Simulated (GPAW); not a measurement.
# ScAl3: plasmons and their dispersion

What would EELS show for ScAl3 at finite q?

Main program and level: GPAW 26.7.0; DFT, PBE, plane-wave PAW (GPAW data sets), scalar-relativistic, RPA, finite momentum transfer.

### Step 1. Set-up

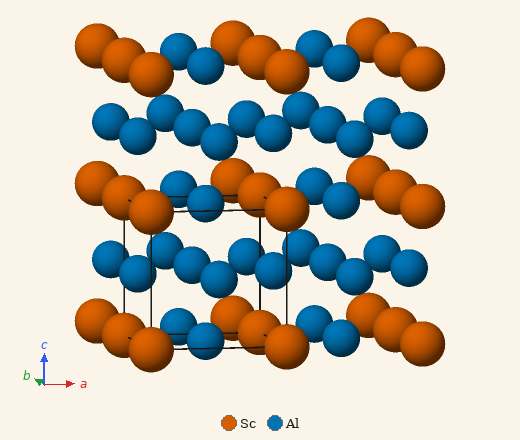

The starting structure, seen slightly off an axis (scandium orange, aluminium blue). 2×2×2 cells are drawn. Some periodic images of atoms are drawn too.

### Step 2. Ground state

First the ground state: is it a metal or has it a gap?

This step: DFT, PBE, plane-wave PAW (GPAW data sets), scalar-relativistic, ground state (GPAW 26.7.0).

File gs.py:

```python
from ase import Atoms
from ase.dft.bandgap import bandgap
from gpaw import GPAW, PW, FermiDirac

atoms = Atoms(['Sc', 'Al', 'Al', 'Al'],
              cell=[[4.087806570000, 0.000000000000, 0.000000000000],
                    [0.000000000000, 4.087806570000, 0.000000000000],
                    [0.000000000000, 0.000000000000, 4.087806570000]],
              scaled_positions=[[0.000000000000, 0.000000000000, 0.000000000000],
                                [0.500000000000, 0.500000000000, 0.000000000000],
                                [0.000000000000, 0.500000000000, 0.500000000000],
                                [0.500000000000, 0.000000000000, 0.500000000000]],
              pbc=[True, True, True])
atoms.calc = GPAW(mode=PW(500), xc='PBE', kpts={'size': (6, 6, 6), 'gamma': True},
                  occupations=FermiDirac(0.05), maxiter=150, txt='gs.txt')
print('energy (eV)', atoms.get_potential_energy())
print('Fermi level (eV)', atoms.calc.get_fermi_level())
print('valence electrons', atoms.calc.get_number_of_electrons())
print('gap (eV)', bandgap(atoms.calc, output=None)[0])
print('direct gap (eV)', bandgap(atoms.calc, direct=True, output=None)[0])
atoms.calc.write('gs.gpw')
```

Started as:

```console
> OMP_NUM_THREADS=1 python gs.py
```

Numbers of over 12 decimals in the logs are rounded to 6 here.

What it wrote:

```text
__  _  _
 | _ |_)|_||  |
 |__||  | ||/\| - 26.7.0

Versions:
  Python: 3.12.14
  ASE:    3.29.0
  Numpy:  2.5.5
  Scipy:  1.18.1
  Libxc:  7.0.0

Input parameters:
  mode=PW(ecut=500.0),
  kpts=MonkhorstPack(size=(6, 6, 6), gamma=True),
  maxiter=150,
  occupations=Occupations(name='fermi-dirac', width=0.05, fixmagmom=False),
  xc=XC(name='PBE')

Diagonalizing LCAO Hamiltonian
Converting LCAO to pw mode
    .---------.
[...]
| band index |      eig [eV] | occ [0-2] |
|          0 |       -41.617 |     2.000 |
|        ... |               |           |
|          2 |       -20.321 |     2.000 |
|          3 |       -20.321 |     2.000 |
[...]
|         14 |        12.154 |     0.000 |
|         15 |        12.154 |     0.000 |

No gap
No difference between direct/indirect transitions

--- standard output ---
energy (eV) -17.687035
Fermi level (eV) 7.496605
valence electrons 20.0
gap (eV) 0.0
direct gap (eV) 0.0
[key lines of the parts left out:]
Converged in 10 steps
Free energy:     -17.695350
dipole moment: (-17.898878, -17.898878, -17.898878)  # |e|*Ang
```

It took 12 s on 1 thread of Arm Neoverse V2, shared host; peak memory 0.16 GiB.

Numbers from this step:

```
energy       : -17.69 eV
Fermi energy : 7.497 eV
electrons    : 20
```

There are states at the Fermi level within the smearing, so the occupations stay smeared.

### Step 3. Bands for the response

The response needs many more empty bands than the density does.

This step: DFT, PBE, plane-wave PAW (GPAW data sets), scalar-relativistic, bands at fixed density (GPAW 26.7.0).

File nscf.py:

```python
from ase.dft.bandgap import bandgap
from gpaw import GPAW, FermiDirac

calc = GPAW('gs.gpw').fixed_density(kpts={'size': (11, 11, 11), 'gamma': True}, nbands=66, convergence={'bands': 60},
                                    occupations=FermiDirac(0.05), txt='nscf.txt')
print('gap (eV)', bandgap(calc, output=None)[0])
print('direct gap (eV)', bandgap(calc, direct=True, output=None)[0])
print('top band over the Fermi level (eV)', min(calc.get_eigenvalues(kpt=k)[59] for k in range(len(calc.get_ibz_k_points()))) - calc.get_fermi_level())
calc.write('full.gpw', mode='all')
```

Started as:

```console
> OMP_NUM_THREADS=1 python nscf.py
```

What it wrote:

```text
Diagonalizing LCAO Hamiltonian
Converting LCAO to pw mode
convergence criteria:
- Maximum integral of absolute [eigenst]ate change: 4e-08 eV^2 / valence electron
maximum number of iterations: 150

SCF iterations
|iter     |      energy | eigst |  dens |
|iter:   1||             | +4.01 |       |
|iter:   2||             | +2.71 |       |
|iter:   3||             | +1.67 |       |
[...]
|iter:  15||             | -6.88 |       |
|iter:  16||             | -7.22 |       |
|iter:  17||             | -7.54c|       |
SCF steps: 17
  __  _  _
 | _ |_)|_||  |
 |__||  | ||/\| - 26.7.0

Versions:
  Python: 3.12.14
  ASE:    3.29.0
  Numpy:  2.5.5
  Scipy:  1.18.1
  Libxc:  7.0.0

Input parameters:
  mode=PW(ecut=500.0),
  convergence={'bands': 60},
  gpts=array([24, 24, 24]),
  kpts=MonkhorstPack(size=(11, 11, 11), gamma=True),
  maxiter=150,
  nbands=66,
  occupations=Occupations(name='fermi-dirac', width=0.05, fixmagmom=False),
  parallel={},
  xc=XC(name='PBE')

--- standard output ---
gap (eV) 0.0
direct gap (eV) 0.0
top band over the Fermi level (eV) 34.196948
```

Wall time 3.1 min (1 thread); peak memory 0.28 GiB.

### Step 4. Loss at finite momentum

At finite momentum transfer the loss function −Im 1/ε shows plasmons and single-particle transitions.

This step: DFT, PBE, plane-wave PAW (GPAW data sets), scalar-relativistic, RPA, finite momentum transfer (GPAW 26.7.0).

File eels.py:

```python
import numpy as np
from gpaw.response.df import DielectricFunction

df = DielectricFunction('full.gpw', frequencies={'type': 'nonlinear', 'domega0': 0.03, 'omega2': 8},
                        ecut=50,
                        eta=0.15,
                        nbands=60,
                        txt='df.txt')
for i, q_c in enumerate([[0.0909090909, 0.0000000000, 0.0000000000], [0.1818181818, 0.0000000000, 0.0000000000], [0.2727272727, 0.0000000000, 0.0000000000], [0.3636363636, 0.0000000000, 0.0000000000], [0.4545454545, 0.0000000000, 0.0000000000]]):
    df.get_eels_spectrum(xc='RPA', q_c=np.array(q_c), filename=f'eels_{i}.csv')
```

Started as:

```console
> OMP_NUM_THREADS=1 python eels.py
```

What it wrote:

```text
Using integrator: PointIntegrator
NonLinearFrequencyDescriptor(from 0.000 to 87.150 eV, 528 points)
Nonperiodic BCs:  [False False False]
Using integrator: PointIntegrator
NonLinearFrequencyDescriptor(from 0.000 to 87.150 eV, 528 points)
Nonperiodic BCs:  [False False False]
Using integrator: PointIntegrator

Calculating chi0 body with:
    Ground state adapter containing:
    Number of spins: 1
    Number of kpoints: 1331
    Number of irreducible kpoints: 56
    Number of completely occupied states: 8
    Number of partially occupied states: 12

    Linear response parametrization:
    q_c: [0.0909090909, 0.0, 0.0]
    Number of frequency points: 528
    Planewave cutoff: 50.0
    Number of bands: 60
    Number of planewaves: 57
    Broadening (eta): 0.15

Integrating chi0 body.

Symmetries of q_c:
    Direct symmetries (Uq -> q): 8
    Indirect symmetries (TUq -> q): 0
In total 8 allowed symmetries.

231 groups of equivalent kpoints. 82.644628% reduction.

Integral kind: spectral function
```

The job ended after 3 min (1 thread; peak memory 0.34 GiB).

Numbers from this step:

- centre of weight of the strongest loss peak in the window: 15.58 eV

The loss function −Im 1/ε(q,E) has structure finer than the step of the table below, so its rows give means over 2.5 eV, whole bins alone (the curve runs from 0 to 34.1 eV). Peaks (eV: height): q = 0.14 Å⁻¹ 15.63: 11.7; q = 0.28 Å⁻¹ 15.63: 10.7; q = 0.42 Å⁻¹ 16.03: 8.80; q = 0.56 Å⁻¹ 16.44: 7.88; q = 0.70 Å⁻¹ 17.07: 6.99.

The momentum lies along (1.00, 0.00, 0.00); shown as far as the bands summed reach, 34 eV; sum at mesh points, not converged in k. Loss function −Im 1/ε(q,E) against energy loss; means over each step:

| energy loss (eV) | q = 0.14 Å⁻¹ | q = 0.28 Å⁻¹ | q = 0.42 Å⁻¹ | q = 0.56 Å⁻¹ | q = 0.70 Å⁻¹ |
| --- | --- | --- | --- | --- | --- |
| 2.5 | 0.0454 | 0.0439 | 0.0429 | 0.0429 | 0.0444 |
| 5.0 | 0.0705 | 0.0773 | 0.0845 | 0.0921 | 0.0987 |
| 7.5 | 0.0852 | 0.0909 | 0.107 | 0.133 | 0.156 |
| 10.0 | 0.160 | 0.158 | 0.159 | 0.176 | 0.216 |
| 12.5 | 0.443 | 0.421 | 0.408 | 0.373 | 0.363 |
| 15.0 | 5.60 | 5.13 | 4.08 | 2.71 | 1.58 |
| 17.5 | 1.45 | 1.82 | 2.66 | 3.70 | 4.28 |
| 20.0 | 0.246 | 0.265 | 0.305 | 0.406 | 0.612 |
| 22.5 | 0.104 | 0.110 | 0.124 | 0.145 | 0.182 |
| 25.0 | 0.0639 | 0.0678 | 0.0766 | 0.0869 | 0.101 |
| 27.5 | 0.0800 | 0.0790 | 0.0796 | 0.0800 | 0.0843 |
| 30.0 | 0.167 | 0.160 | 0.157 | 0.147 | 0.138 |
| 32.5 | 0.192 | 0.191 | 0.189 | 0.188 | 0.185 |

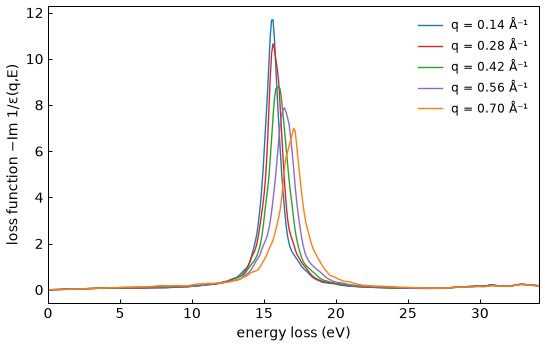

Loss function −Im 1/ε(q,E), plotted against energy loss.

### Step 5. Summary of results

```json
{
 "centre of weight of the strongest loss peak in the window (loss at finite momentum, q = 0.14 per Å)": "15.6 eV"
}
```

**Reading.** At q = 0.14 Å⁻¹ the loss function has distinct maxima near 15.6 eV. Loss at finite momentum: the centre of weight of the main loss peak, taken over the points above half height, moves from 15.6 eV at q = 0.14 Å⁻¹ to 17.0 eV at 0.70 Å⁻¹. Heights and fine structure depend on the k-mesh and the broadening typed. The window ends at 34 eV, and stronger loss can lie above it. 

[Machine, clock and banner lines and Python warnings are left out of the logs.]

[Logs are printed without paths, hosts, clocks, repeated set-up lines and the standing remarks that a program may print on its own settings, such as how far it seeks lower states.]

[Hosts, paths, dates, database ids (printed as entryN), source tags and the programs' standing remarks are cut or masked in the printed files.]
